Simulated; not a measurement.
# Geometry relaxation, with input and output: Al23CuAs24 (charge +1) (part 1 of 3)

Al23CuAs24 (defect cell, 48 atoms in the cell, total charge +1), computed with DFT PBE, scalar-relativistic, plane waves, PAW, spin-polarised.

The structure derives from a Materials Project entry. It belongs to a series of runs on one base structure; here: Cu on a Al site (b), charge +1, atoms relaxed at the host's cell, started again with a moment of 3 μB.

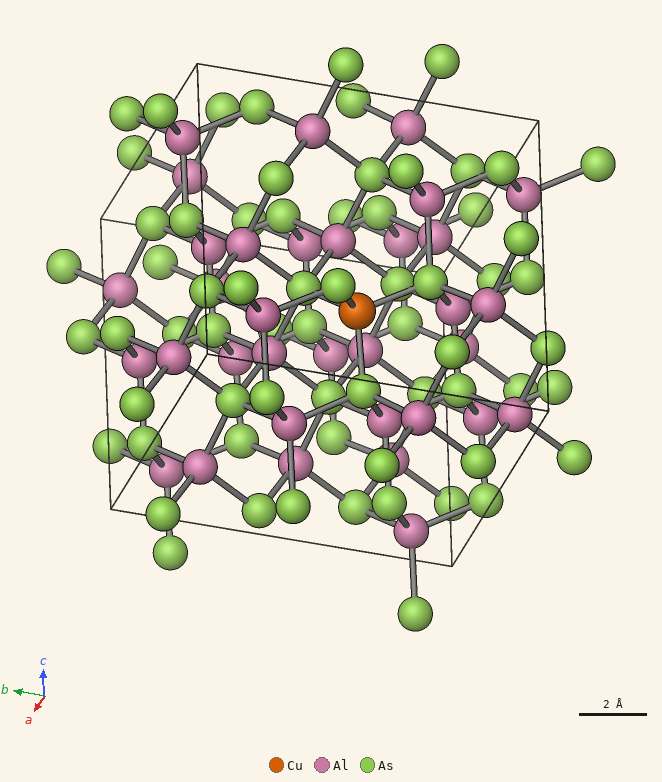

Fig. 1: The starting structure (ball-and-stick view of the cell of the calculation, seen at an oblique angle; bonded neighbours outside the cell are drawn too). An atom can appear more than once, as a periodic image.

## Input file
```yaml
crystal:
  lattice:
    - [4.0416538597, 7.0003498317, 6.6411715163]
    - [-8.0833077195, 0.0, 6.6411715163]
    - [4.0416538597, -7.0003498317, 6.6411715163]
  atoms:
    - { symbol: Cu, position: [0.1695402529, 0.5028735862, 0.3362069195], spin: 3.0 }
    - { symbol: Al, position: [0.501078343, 0.8344116763, 0.6677450097] }
    - { symbol: Al, position: [0.3320867622, 0.6659748075, 0.0039951496] }
    - { symbol: Al, position: [0.3326414742, 0.1706618162, 0.4987534288] }
    - { symbol: Al, position: [0.1666728565, 0.000788251, 0.8337484571] }
    - { symbol: Al, position: [0.4974858456, 0.3350819039, 0.1685277528] }
    - { symbol: Al, position: [0.8373284829, 0.6654200955, 0.4993081409] }
    - { symbol: Al, position: [0.6670817905, 0.5000061898, 0.8341215843] }
    - { symbol: Al, position: [0.0018610862, 0.8308191789, 0.1684152373] }
    - { symbol: Al, position: [0.6674549176, 0.0004151238, 0.3333395232] }
    - { symbol: Al, position: [0.0017485706, 0.3351944195, 0.6641525122] }
    - { symbol: Al, position: [0.8331650768, 0.1664984101, -0.0001682566] }
    - { symbol: Al, position: [0.3339445386, 0.5025386111, 0.6658854762] }
    - { symbol: Al, position: [0.6665626188, 0.8326880548, 0.0006107946] }
    - { symbol: Al, position: [0.4992188095, 0.6672778719, 0.3358719445] }
    - { symbol: Al, position: [0.4993547215, 0.1672774613, 0.8332292855] }
    - { symbol: Al, position: [0.3333065664, -0.0002657086, 0.1670379391] }
    - { symbol: Al, position: [0.666400958, 0.3337046058, 0.499973233] }
    - { symbol: Al, position: [0.0003712725, 0.6666398997, 0.8330676247] }
    - { symbol: Al, position: [0.8336985292, 0.5002288655, 0.16724966] }
    - { symbol: Al, position: [0.1692052778, 0.8325521429, 0.5006112053] }
    - { symbol: Al, position: [0.833944128, -0.0001040478, 0.6660213882] }
    - { symbol: Al, position: [0.1668955321, 0.3339163266, 0.0003651959] }
    - { symbol: Al, position: [0.0005829933, 0.1670318626, 0.3335621988] }
    - { symbol: As, position: [0.2891461388, 0.6224794721, 0.4558128055] }
    - { symbol: As, position: [0.6254237716, 0.958757105, 0.7920904383] }
    - { symbol: As, position: [0.4581399878, 0.7911977389, 0.1261945217] }
    - { symbol: As, position: [0.4578644056, 0.2928611883, 0.6248066545] }
    - { symbol: As, position: [0.2914757142, 0.1248391625, 0.9586207808] }
    - { symbol: As, position: [0.6242175629, 0.4589154746, 0.291889669] }
    - { symbol: As, position: [0.959527855, 0.7914733212, 0.6245310723] }
    - { symbol: As, position: [0.7919541141, 0.6248090475, 0.9581724958] }
    - { symbol: As, position: [0.1252230023, 0.9575508962, 0.292248808] }
    - { symbol: As, position: [0.7915058291, 0.1252874475, 0.4581423809] }
    - { symbol: As, position: [0.1255821413, 0.4585563356, 0.7908842296] }
    - { symbol: As, position: [0.9573671804, 0.2907005137, 0.1240338471] }
    - { symbol: As, position: [0.4577116418, 0.6251042111, 0.7937261272] }
    - { symbol: As, position: [0.7923232939, 0.9562562673, 0.1251005614] }
    - { symbol: As, position: [0.6270594605, 0.7910449751, 0.4584375444] }
    - { symbol: As, position: [0.622922934, 0.2917672281, 0.9589899606] }
    - { symbol: As, position: [0.4580426266, 0.1248679206, 0.2914507165] }
    - { symbol: As, position: [0.7915345873, 0.4581173831, 0.6247092932] }
    - { symbol: As, position: [0.1247840498, 0.7913759599, 0.958201254] }
    - { symbol: As, position: [0.9644000623, 0.6185023063, 0.2914551571] }
    - { symbol: As, position: [0.2917708777, 0.9603927939, 0.6243783085] }
    - { symbol: As, position: [0.9584338948, 0.1256566272, 0.7895896007] }
    - { symbol: As, position: [0.285168973, 0.4581218238, 0.1310667289] }
    - { symbol: As, position: [0.1247884905, 0.2977333956, 0.4518356396] }
  host:
    lattice:
      - [4.0416538597, 0.0, 0.0]
      - [-2.0208269299, 3.5001749158, 0.0]
      - [0.0, 0.0, 6.6411715163]
    atoms:
      - { symbol: Al, position: [0.3333333333, 0.6666666667, 0.0006951204] }
      - { symbol: Al, position: [0.6666666667, 0.3333333333, 0.5006951204] }
      - { symbol: As, position: [0.3333333333, 0.6666666667, 0.3753048796] }
      - { symbol: As, position: [0.6666666667, 0.3333333333, 0.8753048796] }
total_charge: 1
basis:
  ecutwfc: 420
  xc_grid: 2
kpoints:
  mp_grid: { grid: [2, 2, 2], shift: [0.5, 0.5, 0.5] }
hamiltonian:
  xc: pbe
scf:
  occupations: { method: gaussian, width: 0.01 }
output:
  forces: true
  stress: false
  eigenvalues: true
  populations: true
  charged_corrections:
    defect_position: [0.16689837, 0.50023171, 0.33356504]
    epsilon: [[11.246, 0.0, 0.0], [0.0, 11.246, 0.0], [0.0, 0.0, 12.0316]]
  write_density: true
  write_potential: true
  elf: true
  volumetric_format: npy
magnetization:
  spin_polarized: true
relax:
  adjacent_minimum: "off"
  f_tol: 0.025
  max_steps: 45
```

Run on 4 threads of Arm Neoverse V1, 24 GiB of memory available, shared host.

Launched with:
```bash
dft run input.yaml --threads 4 --pin off --max-ram 10240MiB --backend cpu --events-out ev --progress --plain --runs-dir out
```

## What the program printed
```
Engine: dft, aarch64-unknown-linux-gnu
Pseudopotentials: kind: paw
Pseudopotential: Cu, paw, valence charge 19, recommended cutoff 420 eV (normal), Cu.paw
Pseudopotential: Al, paw, valence charge 3, recommended cutoff 420 eV (normal), Al.paw
Pseudopotential: As, paw, valence charge 15, recommended cutoff 420 eV (normal), As.paw
Functional definition: PBE
  parameter kappa = 0.804
  parameter beta = 0.06672455060314922
  exchange = pbe_x(kappa = kappa, mu = beta*pi^2/3)
  correlation = pbe_c(beta = beta)
Crystal: 48 atoms, lattice volume = 1127.392 Å³
Basis set: ecut = 420 eV, 22043 PW (Γ), exchange–correlation on 144×144×144 points (8 copies of the dense FFT grid, shifted against one another)
Bands: 273, of which v1, the nominal top of the filled ones, is band 224 counted from 1 (223 counted from 0)
Symmetry: 3 space group operations
Space group: R3 (ITA 146), of the structure as read, at distance tolerance 1.0e-4 Å
Magnetic group: BNS 146.10 (UNI 1240), of the structure as read, at distance tolerance 1.0e-4 Å
k-points: 2 of 8 (time reversal used)
Non-local potential: Cu, projectors of the file, l = 0: 3, l = 1: 2, l = 2: 3, l = 3: 1
Non-local potential: Al, projectors of the file, l = 0: 2, l = 1: 2, l = 2: 1
Non-local potential: As, projectors of the file, l = 0: 2, l = 1: 2, l = 2: 3, l = 3: 1
PAW form: soft (Blöchl's): semilocal exchange-correlation on the pseudo side does not see the compensation charge
PAW one-centre angular grid: Cu, 590 points (default); XC on 64 Gauss nodes
PAW one-centre angular grid: Al, 110 points (default); XC on 64 Gauss nodes
PAW one-centre angular grid: As, 590 points (default); XC on 64 Gauss nodes
Initial density: superposition of atomic densities (chi_scale 0.1, normalization cell)
Starting moments: Σ|m| = 3 μB on 1 of 48 sites
Initial wavefunctions: pseudopotential atomic-orbital guess
Functional: x = pbe(κ = 0.804, μ = 0.2195149727645171), c = pbe(β = 0.06672455060314922)
SCF iter   1: F=—  HF=-135570.676490 eV  |F-HF|=—  |Δ(HF+E_count)|=         —  Δρ=4.96e-2 (↑4.96e-2 ↓4.18e-2)  dr2=9.95e1  dr2_m=3.42e-1  M=3.000 μB ∫|m|=3.033 μB  β_m=0.30  ethr=3.10e-3  ⟨swp⟩=6.0  Hψ=3977  notcnv=0  defer=45
preconditioner: auto → Resta (q_TF=auto, 2.338 Å⁻¹)  ε∞=4.5  [insulator: Δε(μ)=0.244 eV  Ē_g=8.362 eV  σ=0.010 eV  W_gap=1.00  n_scr=232 (ndim 8)  ℏωp=15.6 eV  f_vac=0.000  D(μ)=0.00/eV (n_scr^D=0)  ε∞_Penn≈4.5]
spin=Collinear: Resta preconditioning applied to the charge; magnetization (m = ρ↑ − ρ↓) channel mixes plain (no charge-response kernel on spin).
SCF iter   2: F=—  HF=-135571.009941 eV  |F-HF|=—  |Δ(HF+E_count)|=   3.33e-1  Δρ=7.00e-2 (↑1.93e-2 ↓7.00e-2)  dr2=4.03e1  dr2_m=1.73e1  M=0.477 μB ∫|m|=0.512 μB  β_m=0.30  ethr=3.10e-3  ⟨swp⟩=3.8  Hψ=2708  notcnv=0  defer=173
SCF iter   3: F=—  HF=-135563.245911 eV  |F-HF|=—  |Δ(HF+E_count)|=    7.76e0  Δρ=3.76e-2 (↑2.03e-2 ↓3.76e-2)  dr2=1.14e1  dr2_m=7.26e0  M=0.500 μB ∫|m|=0.652 μB  β_m=0.30  ethr=3.10e-3  ⟨swp⟩=3.0  Hψ=2477  notcnv=0  defer=164
SCF iter   4: F=—  HF=-135570.400861 eV  |F-HF|=—  |Δ(HF+E_count)|=    7.15e0  Δρ=7.76e-2 (↑4.46e-2 ↓7.76e-2)  dr2=1.60e2  dr2_m=2.89e0  M=3.000 μB ∫|m|=3.281 μB  β_m=1.00  ethr=2.56e-3  ⟨swp⟩=4.0  Hψ=2262  notcnv=0  defer=163
SCF iter   5: F=—  HF=-135561.293055 eV  |F-HF|=—  |Δ(HF+E_count)|=    9.11e0  Δρ=4.88e-2 (↑2.43e-2 ↓4.88e-2)  dr2=7.00e0  dr2_m=1.37e1  M=0.500 μB ∫|m|=0.628 μB  β_m=0.30  ethr=2.56e-3  ⟨swp⟩=3.0  Hψ=2479  notcnv=0  defer=166
SCF iter   6: F=—  HF=-135561.429679 eV  |F-HF|=—  |Δ(HF+E_count)|=   1.37e-1  Δρ=3.20e-2 (↑1.79e-2 ↓3.20e-2)  dr2=2.39e0  dr2_m=6.43e0  M=0.506 μB ∫|m|=0.656 μB  β_m=0.30  ethr=1.57e-3  ⟨swp⟩=2.0  Hψ=1517  notcnv=0  defer=164
SCF iter   7: F=—  HF=-135561.653807 eV  |F-HF|=—  |Δ(HF+E_count)|=   2.24e-1  Δρ=2.31e-2 (↑1.22e-2 ↓2.31e-2)  dr2=1.36e0  dr2_m=3.22e0  M=0.501 μB ∫|m|=0.633 μB  β_m=0.30  ethr=5.35e-4  ⟨swp⟩=1.2  Hψ=1265  notcnv=0  defer=164
SCF iter   8: F=—  HF=-135561.670913 eV  |F-HF|=—  |Δ(HF+E_count)|=   1.71e-2  Δρ=1.20e-2 (↑1.04e-2 ↓1.20e-2)  dr2=4.90e-2  dr2_m=1.29e0  M=0.930 μB ∫|m|=0.968 μB  β_m=0.30  ethr=3.05e-4  ⟨swp⟩=2.0  Hψ=1510  notcnv=0  defer=164
SCF iter   9: F=—  HF=-135561.745241 eV  |F-HF|=—  |Δ(HF+E_count)|=   7.43e-2  Δρ=9.06e-3 (↑7.87e-3 ↓9.06e-3)  dr2=2.37e-2  dr2_m=7.40e-1  M=0.728 μB ∫|m|=0.793 μB  β_m=0.30  ethr=1.10e-5  ⟨swp⟩=2.2  Hψ=2186  notcnv=0  defer=164
SCF iter  10: F=—  HF=-135561.786293 eV  |F-HF|=—  |Δ(HF+E_count)|=   4.11e-2  Δρ=6.83e-3 (↑6.12e-3 ↓6.83e-3)  dr2=1.08e-2  dr2_m=4.33e-1  M=0.554 μB ∫|m|=0.652 μB  β_m=0.30  ethr=5.31e-6  ⟨swp⟩=2.0  Hψ=1849  notcnv=0  defer=164
Mixer restart at iter 10: flushing history
spin-set hold released at iteration 10 (site moments contracting): the magnetisation degrees of freedom join the quasi-Newton model from the next iteration; the mixer history was flushed
SCF iter  11: F=—  HF=-135561.810123 eV  |F-HF|=—  |Δ(HF+E_count)|=   2.38e-2  Δρ=5.18e-3 (↑5.18e-3 ↓4.34e-3)  dr2=6.53e-3  dr2_m=2.34e-1  M=0.514 μB ∫|m|=0.609 μB  β_m=0.65  ethr=2.43e-6  ⟨swp⟩=2.2  Hψ=1857  notcnv=0  defer=164
SCF iter  12: F=—  HF=-135562.011439 eV  |F-HF|=—  |Δ(HF+E_count)|=   2.01e-1  Δρ=7.23e-3 (↑4.18e-3 ↓7.23e-3)  dr2=1.34e0  dr2_m=2.45e-2  M=0.500 μB ∫|m|=0.526 μB  β_m=0.34  ethr=1.46e-6  ⟨swp⟩=4.0  Hψ=2381  notcnv=0  defer=164  recentre
SCF iter  13: F=—  HF=-135561.839504 eV  |F-HF|=—  |Δ(HF+E_count)|=   1.72e-1  Δρ=1.18e-3 (↑9.06e-4 ↓1.18e-3)  dr2=1.17e-3  dr2_m=1.12e-2  M=0.500 μB ∫|m|=0.540 μB  β_m=0.54  ethr=1.46e-6  ⟨swp⟩=4.8  Hψ=2754  notcnv=0  defer=164
SCF iter  14: F=—  HF=-135561.841000 eV  |F-HF|=—  |Δ(HF+E_count)|=   1.50e-3  Δρ=7.67e-5 (↑5.42e-5 ↓7.67e-5)  dr2=3.91e-5  dr2_m=3.71e-5  M=0.500 μB ∫|m|=0.526 μB  β_m=0.73  ethr=2.61e-7  ⟨swp⟩=2.0  Hψ=1832  notcnv=0  defer=164
SCF iter  15: F=—  HF=-135561.841149 eV  |F-HF|=—  |Δ(HF+E_count)|=   1.49e-4  Δρ=2.51e-5 (↑1.73e-5 ↓2.51e-5)  dr2=1.00e-5  dr2_m=3.80e-6  M=0.500 μB ∫|m|=0.525 μB  β_m=0.74  ethr=3.50e-9  ⟨swp⟩=18.8  Hψ=11752  notcnv=0
SCF iter  16: F=—  HF=-135561.841157 eV  |F-HF|=—  |Δ(HF+E_count)|=   7.81e-6  Δρ=8.32e-6 (↑8.32e-6 ↓6.44e-6)  dr2=1.21e-6  dr2_m=3.72e-7  M=0.500 μB ∫|m|=0.524 μB  β_m=0.70  ethr=2.25e-9  ⟨swp⟩=11.0  Hψ=8909  notcnv=0
SCF iter  17: F=—  HF=-135561.841158 eV  |F-HF|=—  |Δ(HF+E_count)|=   9.31e-7  Δρ=6.02e-6 (↑4.34e-6 ↓6.02e-6)  dr2=8.11e-7  dr2_m=8.67e-8  M=0.500 μB ∫|m|=0.524 μB  β_m=0.83  ethr=2.71e-10  ⟨swp⟩=9.0  Hψ=8963  notcnv=0
SCF iter  18: F=-135561.841158 eV  HF=-135561.841158 eV  |F-HF|=1.04e-7  |Δ(HF+E_count)|=   5.42e-7  Δρ=2.48e-6 (↑2.02e-6 ↓2.48e-6)  dr2=1.94e-7  dr2_m=6.73e-9  M=0.500 μB ∫|m|=0.524 μB  ethr=1.81e-10  ⟨swp⟩=9.2  Hψ=7593  notcnv=0
SCF 1 converged in 18 iterations: F = -135561.841158 eV  dr2 = 1.94e-7
  greatest PAW one-centre occupation: 1.000 electrons in one spin orbital (limit 2), on the Cu atom at site 0 (counted from 0), in its partial waves of l = 0
relax step   1: F+E_penalty+E_count = -135561.84115808 eV  Δ(F+E_penalty+E_count) = +0.000e0 eV  max|allowed force component| = 2.358e-2 eV/Å  Δτ_max = 0.0000 Å  (18 SCF iters, dr2 threshold 1.56e-5 eV, accepted)
Initial density: handed on by an earlier stage of this run
Starting moments: Σ|m| = 3 μB on 1 of 48 sites; this step starts from the density that it was given
Initial wavefunctions: those handed on with the density
iter 1 solved again at ethr=4.33e-11 eV; its pass at ethr=3.10e-3 eV (dr2=1.94e-7 eV) is discarded
SCF iter   1: F=—  HF=-135561.841158 eV  |F-HF|=—  |Δ(HF+E_count)|=         —  Δρ=2.48e-6 (↑2.02e-6 ↓2.48e-6)  dr2=1.94e-7  dr2_m=6.73e-9  M=0.500 μB ∫|m|=0.524 μB  β_m=0.30  ethr=4.33e-11  ⟨swp⟩=1.0  Hψ=2544  notcnv=0
preconditioner: auto → Resta (q_TF=auto, 2.338 Å⁻¹)  ε∞=4.7  [insulator: Δε(μ)=0.057 eV  Ē_g=8.123 eV  σ=0.010 eV  W_gap=0.67  n_scr=232 (ndim 8)  ℏωp=15.6 eV  f_vac=0.024  D(μ)=38.57/eV (n_scr^D=292)  ε∞_Penn≈4.7]
spin=Collinear: Resta preconditioning applied to the charge; magnetization (m = ρ↑ − ρ↓) channel mixes plain (no charge-response kernel on spin).
SCF iter   2: F=—  HF=-135561.841158 eV  |F-HF|=—  |Δ(HF+E_count)|=   1.29e-8  Δρ=2.07e-6 (↑1.53e-6 ↓2.07e-6)  dr2=1.66e-7  dr2_m=4.49e-9  M=0.500 μB ∫|m|=0.524 μB  β_m=0.26  ethr=4.33e-11  ⟨swp⟩=2.0  Hψ=1822  notcnv=0
iter 3 did not close the SCF: its close was put off for a magnetic moment that had not settled (scf_convergence_deferred on its scf_iter line)
SCF iter   3: F=-135561.841158 eV  HF=-135561.841158 eV  |F-HF|=3.18e-8  |Δ(HF+E_count)|=   2.65e-9  Δρ=9.90e-7 (↑8.75e-7 ↓9.90e-7)  dr2=3.48e-8  dr2_m=3.25e-9  M=0.500 μB ∫|m|=0.524 μB  β_m=0.35  ethr=2.24e-11  ⟨swp⟩=5.0  Hψ=5781  notcnv=0
iter 4 did not close the SCF: its close was put off for a magnetic moment that had not settled (scf_convergence_deferred on its scf_iter line)
SCF iter   4: F=-135561.841158 eV  HF=-135561.841158 eV  |F-HF|=1.88e-8  |Δ(HF+E_count)|=   2.97e-8  Δρ=5.03e-7 (↑4.89e-7 ↓5.03e-7)  dr2=1.09e-8  dr2_m=1.17e-9  M=0.500 μB ∫|m|=0.524 μB  β_m=0.55  ethr=7.79e-12  ⟨swp⟩=5.0  Hψ=5454  notcnv=0
SCF iter   5: F=-135561.841158 eV  HF=-135561.841158 eV  |F-HF|=2.91e-11  |Δ(HF+E_count)|=   2.36e-8  Δρ=2.48e-7 (↑1.16e-7 ↓2.48e-7)  dr2=1.57e-9  dr2_m=6.23e-11  M=0.500 μB ∫|m|=0.524 μB  ethr=2.43e-12  ⟨swp⟩=5.0  Hψ=5213  notcnv=0
SCF 2 converged in 5 iterations: F = -135561.841158 eV  dr2 = 1.57e-9
relax step   2: F+E_penalty+E_count = -135561.84115825 eV  Δ(F+E_penalty+E_count) = -1.678e-7 eV  max|allowed force component| = 2.358e-2 eV/Å  Δτ_max = 0.0000 Å  (5 SCF iters, accepted)
```

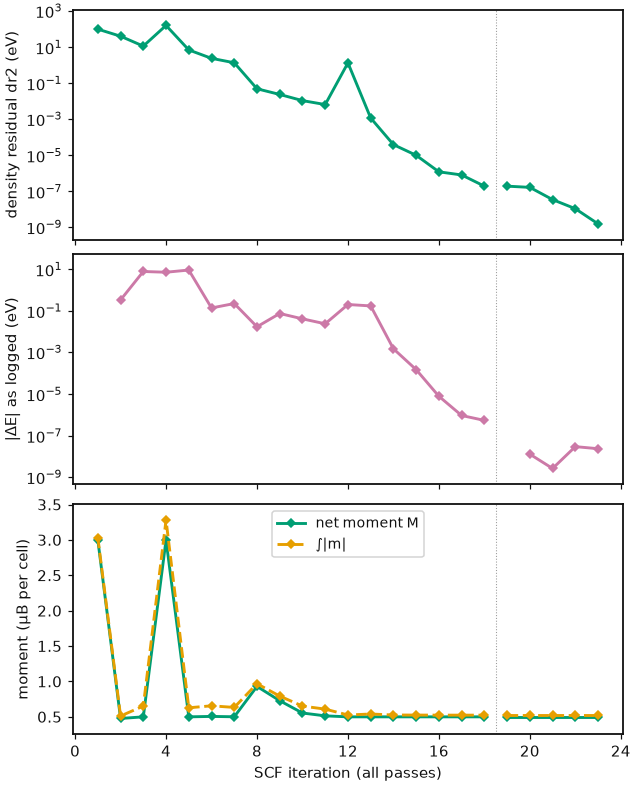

Fig. 2: Convergence of the self-consistent field: density residual dr2, size of the energy change and magnetic moment against the SCF iteration. The dotted lines part the SCF passes of the relaxation: geometry steps, rejected trials and re-solves on a re-selected basis. The passes take 18 and 5 iterations. The net moment goes from 3.0 to 0.5 μB per cell.

```
SCF converged after 5 iterations
Magnetization: 0.5000 μB (223.7500 up, 223.2500 down)
Absolute magnetization: 0.5232 μB (∫|ρ↑−ρ↓|, with the PAW one-centre terms)
Spin contamination: 0.0012 ħ² per cell (⟨S²⟩ above its minimum at these occupations)
Per-site moments (μB) at R_I (Å): [(0.06940059424277602, 0.9829749635173217), (0.0001850468753426975, 1.0219266570419874), (0.000952772880771708, 1.0225641532294512), (0.0009527728807716193, 1.022564153229451), (0.0010365486770546315, 1.023409368710021), (0.0012516295065014985, 1.0228109005356882), (0.0009527728807717015, 1.022564153229451), (0.0010365486770545504, 1.0234093687100199), (0.0012516295065015208, 1.0228109005356885), (0.0010365486770546623, 1.0234093687100203), (0.0012516295065015735, 1.0228109005356896), (0.0006390655659050768, 1.0207487477313646), (0.0017189097250968801, 1.0221398219186748), (0.0001214025720664175, 1.0214148647734334), (0.0017189097250970649, 1.0221398219186755), (0.00012140257206621483, 1.0214148647734336), (0.0005697022992983786, 1.0213357099887221), (0.0005697022992985724, 1.0213357099887208), (0.0005697022992984347, 1.0213357099887217), (0.0037343915953695385, 1.0229517983718985), (0.001718909725097193, 1.022139821918675), (0.00012140257206627792, 1.0214148647734353), (0.003734391595369448, 1.0229517983718992), (0.0037343915953694695, 1.022951798371898), (0.04045584784276137, 0.9829749635173217), (0.0016723124120633065, 1.0219266570419874), (0.003906632825880256, 1.0213357099887221), (0.003906632825880087, 1.0213357099887208), (0.005285752156566128, 1.0214148647734336), (0.005179019864257591, 1.0215948736656926), (0.003906632825880416, 1.0213357099887217), (0.005285752156566261, 1.0214148647734334), (0.005179019864257402, 1.0215948736656912), (0.005285752156566279, 1.0214148647734353), (0.005179019864257822, 1.0215948736656908), (0.0023498417324796963, 1.0207487477313646), (0.009642234346131033, 1.0244466709200695), (0.0018341537203499304, 1.0234093687100203), (0.009642234346130957, 1.0244466709200695), (0.0018341537203498306, 1.0234093687100199), (0.0033638732056252823, 1.022564153229451), (0.003363873205625344, 1.022564153229451), (0.0033638732056252996, 1.0225641532294512), (0.016146977521234056, 0.9966219145817758), (0.00964223434613096, 1.0244466709200692), (0.0018341537203500188, 1.023409368710021), (0.016146977521233945, 0.9966219145817766), (0.016146977521233907, 0.9966219145817758)]
Free energy (F): -135561.841158 eV
Harris-Foulkes:  -135561.841158 eV  (|F-HF|=2.91e-11)
Internal energy: -135561.839230 eV  (E = F + TS)
E sigma→0 (E₀):  -135561.840194 eV
Entropy (-TS):   -0.001928 eV (-0.040 meV/atom)
Fermi energy:    6.060857 eV
```

The PBE relaxation behind this (48 atoms in its input) took 5.8 min (wall time) on 4 threads of Arm Neoverse V1. The machine was shared, and the program was a development build.
